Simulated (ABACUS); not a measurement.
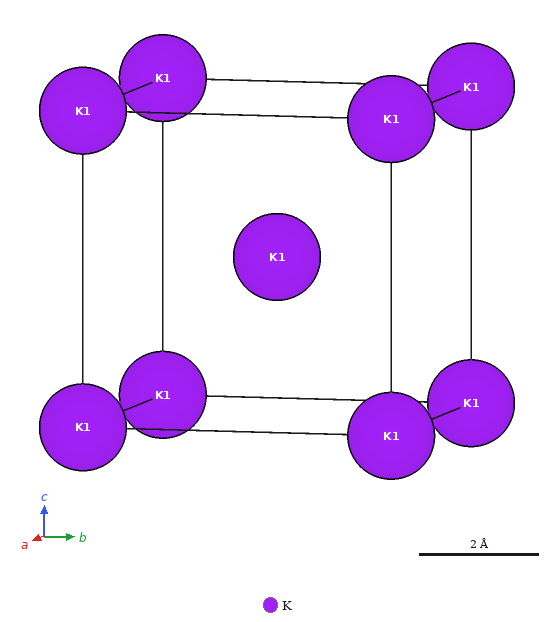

Figure 1. The input geometry (ball-and-stick view of the cell 2 times as large as that of the calculation, set on its symmetry axes, seen slightly off an axis; atoms are numbered from 1 in the order of the input).

## Band-structure run, with input and output: K

The run: band-structure run of K (1 atom in the cell). Method and program: Kohn-Sham DFT of a periodic cell, HCTH407, PseudoDojo NC SR 0.5 PBE standard, no spin polarisation (ABACUS 3.10.1).

The structure derives from a Materials Project entry. It belongs to a series of runs on one base structure; here: bands on the converged density.

## Input file
```
INPUT_PARAMETERS
suffix              K
calculation         nscf
basis_type          pw
pseudo_dir          ./
symmetry            -1
dft_functional      GGA_XC_HCTH_407
ecutwfc             74.0
pseudo_rcut         10
nspin               1
nbands              15
ks_solver           dav
smearing_method     fd
smearing_sigma      0.00367493
scf_thr             1e-08
scf_nmax            100
mixing_type         broyden
mixing_beta         0.7
init_chg            file
pw_diag_thr         1e-07
out_band            1
kpar                4
```

## File STRU
```
ATOMIC_SPECIES
K 39.0983 K.upf

LATTICE_CONSTANT
1.8897261246

LATTICE_VECTORS
2.6975585167 2.6975585167 2.6975585167
-2.6975585167 2.6975585167 2.6975585167
-2.6975585167 -2.6975585167 2.6975585167

ATOMIC_POSITIONS
Direct

K
0.0
1
0.0000000000 0.0000000000 0.0000000000 1 1 1
```

## File KPT
```
K_POINTS
8
Line
0.00000000 0.00000000 0.00000000 10 // G
-0.50000000 -0.50000000 -0.50000000 10 // H
0.00000000 0.00000000 -0.50000000 10 // N
0.00000000 0.00000000 0.00000000 10 // G
-0.25000000 0.25000000 -0.25000000 10 // P
-0.50000000 -0.50000000 -0.50000000 1 // H
-0.25000000 0.25000000 -0.25000000 10 // P
0.00000000 0.00000000 -0.50000000 1 // N
```

Machine: 4 threads of Intel Xeon (Granite Rapids), 16 GiB of memory available, shared host.

Command:
```bash
OMP_NUM_THREADS=1 mpirun -np 4 abacus > log
```

## What the program printed
```
ABACUS v3.10.1

               Atomic-orbital Based Ab-initio Computation at UStc

 ------------------------------------------------------------------------------------

 READING GENERAL INFORMATION
                           global_out_dir = OUT.K/
                           global_in_card = INPUT
                               pseudo_dir = ./
                              orbital_dir =
                                    DSIZE = 4
                                    GSIZE = 1

 READING UNITCELL INFORMATION
                                    ntype = 1
                  lattice constant (Bohr) = 1.88973
              lattice constant (Angstrom) = 1

 READING ATOM TYPE 1
                               atom label = K
                      L=0, number of zeta = 1
                      L=1, number of zeta = 1
                      L=2, number of zeta = 1
             number of atom for this type = 1

                        TOTAL ATOM NUMBER = 1
DIRECT COORDINATES
    atom                   x                   y                   z     mag                  vx                  vy                  vz
taud_K1            0.0000000000        0.0000000000        0.0000000000  0.0000        0.0000000000        0.0000000000        0.0000000000

                          Volume (Bohr^3) = 529.87
                             Volume (A^3) = 78.5185

 Lattice vectors: (Cartesian coordinate: in unit of a_0)
             +2.69756            +2.69756            +2.69756
             -2.69756            +2.69756            +2.69756
             -2.69756            -2.69756            +2.69756
 Reciprocal vectors: (Cartesian coordinate: in unit of 2 pi/a_0)
            +0.185353                  -0           +0.185353
            -0.185353           +0.185353                  -0
                   +0           -0.185353           +0.185353
 The esolver type has been set to : ksdft_pw

                PAO radial cut off (Bohr) = 10

 Read in pseudopotential file is K.upf
                     pseudopotential type = NC
          exchange-correlation functional = PBE
                 nonlocal core correction = 1
                        valence electrons = 9
                                     lmax = 2
                           number of zeta = 3
                     number of projectors = 6
                           L of projector = 0
                           L of projector = 0
                           L of projector = 1
                           L of projector = 1
                           L of projector = 2
                           L of projector = 2
 XC functional updated to : GGA_XC_HCTH_407
          exchange-correlation functional = GGA_XC_HCTH_407
     initial pseudo atomic orbital number = 5

 SETUP THE ELECTRONS NUMBER
             electron number of element K = 9
       total electron number of element K = 9
            AUTOSET number of electrons:  = 9
                           occupied bands = 5
                                   NBANDS = 15
                                   NLOCAL = 9

%%%%%%%%%%%%%%%%%%%%%%%%%%%%%%%%%%%%%%%%%%%%%%%%%%%%%%%%%%%%%%%%%%%%%%%%%%%%%%%%%%%%%%%%%%%%%%%%%%%%%%%%%%
 Warning: the number of valence electrons in pseudopotential > 1 for K: [Ar] 4s1
 Pseudopotentials with additional electrons can yield (more) accurate outcomes, but may be less efficient.
 If you're confident that your chosen pseudopotential is appropriate, you can safely ignore this warning.
%%%%%%%%%%%%%%%%%%%%%%%%%%%%%%%%%%%%%%%%%%%%%%%%%%%%%%%%%%%%%%%%%%%%%%%%%%%%%%%%%%%%%%%%%%%%%%%%%%%%%%%%%%

 SETUP THE PLANE WAVE BASIS
 energy cutoff for charge/potential (unit:Ry) = 296
            fft grid for charge/potential = [ 50, 50, 50 ]
                        fft grid division = [ 1, 1, 1 ]
        big fft grid for charge/potential = [ 50, 50, 50 ]
                                     nbxx = 125000
                                     nrxx = 125000

 SETUP PLANE WAVES FOR CHARGE/POTENTIAL
                    number of plane waves = 45611
                         number of sticks = 1733

 PARALLEL PW FOR CHARGE/POTENTIAL
     PROC   COLUMNS(POT)             PW
        1           1733          45611
 --------------- sum -------------------
        1           1733          45611
                            number of |g| = 359
                                  max |g| = 26.7287
                                  min |g| = 0

----------- Double Check Mixing Parameters Begin ------------
mixing_type: broyden
mixing_beta: 0.7
mixing_gg0: 1
mixing_gg0_min: 0.1
mixing_ndim: 8
----------- Double Check Mixing Parameters End ------------

 SETUP K-POINTS
                                    nspin = 1
                                   nkstot = 62
K-POINTS DIRECT COORDINATES
 KPOINTS    DIRECT_X    DIRECT_Y    DIRECT_Z  WEIGHT
       1  0.00000000  0.00000000  0.00000000  1.0000
       2 -0.05000000 -0.05000000 -0.05000000  1.0000
       3 -0.10000000 -0.10000000 -0.10000000  1.0000
       4 -0.15000000 -0.15000000 -0.15000000  1.0000
       5 -0.20000000 -0.20000000 -0.20000000  1.0000
       6 -0.25000000 -0.25000000 -0.25000000  1.0000
       7 -0.30000000 -0.30000000 -0.30000000  1.0000
       8 -0.35000000 -0.35000000 -0.35000000  1.0000
       9 -0.40000000 -0.40000000 -0.40000000  1.0000
      10 -0.45000000 -0.45000000 -0.45000000  1.0000
      11 -0.50000000 -0.50000000 -0.50000000  1.0000
      12 -0.45000000 -0.45000000 -0.50000000  1.0000
      13 -0.40000000 -0.40000000 -0.50000000  1.0000
      14 -0.35000000 -0.35000000 -0.50000000  1.0000
      15 -0.30000000 -0.30000000 -0.50000000  1.0000
      16 -0.25000000 -0.25000000 -0.50000000  1.0000
      17 -0.20000000 -0.20000000 -0.50000000  1.0000
      18 -0.15000000 -0.15000000 -0.50000000  1.0000
      19 -0.10000000 -0.10000000 -0.50000000  1.0000
      20 -0.05000000 -0.05000000 -0.50000000  1.0000
      21  0.00000000  0.00000000 -0.50000000  1.0000
      22  0.00000000  0.00000000 -0.45000000  1.0000
      23  0.00000000  0.00000000 -0.40000000  1.0000
      24  0.00000000  0.00000000 -0.35000000  1.0000
      25  0.00000000  0.00000000 -0.30000000  1.0000
      26  0.00000000  0.00000000 -0.25000000  1.0000
      27  0.00000000  0.00000000 -0.20000000  1.0000
      28  0.00000000  0.00000000 -0.15000000  1.0000
      29  0.00000000  0.00000000 -0.10000000  1.0000
      30  0.00000000  0.00000000 -0.05000000  1.0000
[... 32 further k points ...]

           k-point number in this process = 16
       minimum distributed K point number = 15

[... K-POINTS CARTESIAN COORDINATES: 16 rows ...]

[... K-POINTS DIRECT COORDINATES: 16 rows ...]

 SETUP PLANE WAVES FOR WAVE FUNCTIONS
     energy cutoff for wavefunc (unit:Ry) = 74
              fft grid for wave functions = [ 50, 50, 50 ]
                    number of plane waves = 6963
                         number of sticks = 487

 PARALLEL PW FOR WAVE FUNCTIONS
     PROC   COLUMNS(POT)             PW
        1            487           6963
 --------------- sum -------------------
        1            487           6963

 SETUP NONLOCAL PSEUDOPOTENTIALS IN PLANE WAVE BASIS
 K non-local projectors:
 projector 1 L=0
 projector 2 L=0
 projector 3 L=1
 projector 4 L=1
 projector 5 L=2
 projector 6 L=2
      TOTAL NUMBER OF NONLOCAL PROJECTORS = 18

 Init Non-Local PseudoPotential table :
 Init Non-Local-Pseudopotential done.

                                     npwx = 5721

 Make real space PAO into reciprocal space.
       max mesh points in Pseudopotential = 1001
     dq(describe PAO in reciprocal space) = 0.01
                                    max q = 1037

 number of pseudo atomic orbitals for K is 3
WARNING: norm of atomic wavefunction # 3 of atomic type K is 0.990334, renormalized

 -------------------------------------------
 NONSELF-CONSISTENT
 -------------------------------------------
                                 init_chg = file
 try to read charge from file
 Read in the charge density: OUT.K//K-CHARGE-DENSITY.restart

 PW ALGORITHM --------------- ION=   1  ELEC=   1--------------------------------

 k(1/62) Iter steps (avg)=13 threshold=1e-07
 k(2/62) Iter steps (avg)=15 threshold=1e-07
 k(3/62) Iter steps (avg)=17 threshold=1e-07
 k(4/62) Iter steps (avg)=17 threshold=1e-07
 k(5/62) Iter steps (avg)=16 threshold=1e-07
 k(6/62) Iter steps (avg)=17 threshold=1e-07
 k(7/62) Iter steps (avg)=17 threshold=1e-07
 k(8/62) Iter steps (avg)=14 threshold=1e-07
 k(9/62) Iter steps (avg)=14 threshold=1e-07
 k(10/62) Iter steps (avg)=15 threshold=1e-07
 k(11/62) Iter steps (avg)=14 threshold=1e-07
 k(12/62) Iter steps (avg)=14 threshold=1e-07
 k(13/62) Iter steps (avg)=14 threshold=1e-07
 k(14/62) Iter steps (avg)=15 threshold=1e-07
 k(15/62) Iter steps (avg)=15 threshold=1e-07
 k(16/62) Iter steps (avg)=15 threshold=1e-07
[... levels at 16 k points of this process ...]

 Density error is 0.00000000000
                          Error Threshold = 1.00000000000e-07
----------------------------------------------------------
     Energy           Rydberg                 eV
----------------------------------------------------------
 E_KohnSham     -60.5190485530       -823.4038978592
 E_KS(sigma->0) -60.5185232468       -823.3967507020
 E_Harris       -60.5190485530       -823.4038978592
 E_band         -10.9113871965       -148.4570389567
 E_one_elec     -38.1812637108       -519.4827433073
 E_Hartree      19.7441059567        268.6323429272
 E_xc           -13.1677042946       -179.1558079850
 E_Ewald        -28.9131358920       -393.3833951796
 E_entropy(-TS) -0.0010506124        -0.0142943145
 E_descf        0.0000000000         0.0000000000
 E_exx          0.0000000000         0.0000000000
 E_Fermi        0.1535125402         2.0886452617
----------------------------------------------------------

 charge density convergence is achieved
 final etot is -823.40389786 eV
 EFERMI = 2.0886452617 eV

 STATE ENERGY(eV) AND OCCUPATIONS    NSPIN == 1
 1/16 kpoint (Cartesian) = 0.0000 0.0000 0.0000 (5721 pws)
       1       -31.0991      0.0322581
       2       -14.4700      0.0322581
       3       -14.4700      0.0322581
       4       -14.4700      0.0322581
       5      -0.506193      0.0322581
       6        5.80038    1.85746e-34
       7        5.80038    1.85746e-34
       8        5.80038    1.85746e-34
       9        6.59681    2.24503e-41
      10        6.59681    2.24503e-41
      11        9.12079    2.68052e-63
      12        9.12079    2.68052e-63
      13        9.12079    2.68052e-63
      14        11.2530    8.09957e-82
      15        11.2530    8.09953e-82

 2/16 kpoint (Cartesian) = 0.0000 0.0000 -0.018535 (5654 pws)
       1       -31.0990      0.0322581
       2       -14.4715      0.0322581
       3       -14.4708      0.0322581
       4       -14.4708      0.0322581
       5      -0.447888      0.0322581
       6        5.72795    7.90784e-34
       7        5.72795    7.90783e-34
       8        5.83471    9.34727e-35
       9        6.38958    1.41640e-39
      10        6.64504    8.55550e-42
      11        9.26754    1.42394e-64
      12        9.26755    1.42394e-64
      13        9.26828    1.40330e-64
      14        10.5047    2.55774e-75
      15        11.1066    1.51252e-80

 3/16 kpoint (Cartesian) = 0.0000 0.0000 -0.037071 (5662 pws)
       1       -31.0986      0.0322581
       2       -14.4758      0.0322581
       3       -14.4732      0.0322581
       4       -14.4732      0.0322581
       5      -0.274604      0.0322581
       6        5.55008    2.77322e-32
       7        5.55008    2.77322e-32
       8        5.91417    1.90792e-35
       9        5.93633    1.22481e-35
      10        6.78245    5.48003e-43
      11        9.46849    2.55920e-66
      12        9.55740    4.32324e-67
      13        9.64773    7.10027e-68
      14        9.64773    7.10026e-68
      15        10.7636    1.44085e-77

 4/16 kpoint (Cartesian) = 0.0000 0.0000 -0.055606 (5670 pws)
       1       -31.0981      0.0322581
       2       -14.4818      0.0322581
       3       -14.4768      0.0322581
       4       -14.4768      0.0322581
       5     0.00897305      0.0322581
       6        5.33892    1.89292e-30
       7        5.33892    1.89292e-30
       8        5.36176    1.19878e-30
       9        6.10093    4.55372e-37
      10        6.97349    1.20069e-44
      11        8.49795    6.88884e-58
      12        9.81632    2.43706e-69
      13        9.94015    2.04795e-70
      14        9.94015    2.04795e-70
      15        10.5856    5.07014e-76

 5/16 kpoint (Cartesian) = 0.0000 0.0000 -0.074141 (5670 pws)
       1       -31.0974      0.0322581
       2       -14.4884      0.0322581
       3       -14.4816      0.0322581
       4       -14.4816      0.0322581
       5       0.394920      0.0322581
       6        4.82528    5.47670e-26
       7        5.14664    8.85595e-29
       8        5.14664    8.85595e-29
       9        6.32067    5.61965e-39
      10        7.01081    5.69123e-45
      11        7.83632    3.84562e-52
      12        9.59001    2.25224e-67
      13        9.59001    2.25224e-67
      14        10.0136    4.71750e-71
      15        11.1351    8.56118e-81

 6/16 kpoint (Cartesian) = 0.0000 0.0000 -0.092676 (5690 pws)
       1       -31.0966      0.0322581
       2       -14.4944      0.0322581
       3       -14.4869      0.0322581
       4       -14.4869      0.0322581
       5       0.871448      0.0322581
       6        4.34461    8.19626e-22
       7        4.99945    1.68153e-27
       8        4.99945    1.68153e-27
       9        6.48253    2.20707e-40
      10        6.58305    2.95612e-41
      11        7.87908    1.63502e-52
      12        9.10776    3.47864e-63
      13        9.10776    3.47863e-63
      14        10.1664    2.21675e-72
      15        11.8970    2.06185e-87

[... levels at 10 further k points ...]

 --------------------------------------------
 !FINAL_ETOT_IS -823.4038978592229 eV
 --------------------------------------------

 Output bands in file: OUT.K/BANDS_1.dat
```

## Key numbers

```tsv
quantity	value
outcome	converged
space group (tolerance 0.01 Å)	Im-3m (229)
electrons treated	9
Fermi energy of the self-consistent step	1.556 eV
wall time	12 s (CPU time 48 s)
peak memory	0.44 GiB
```
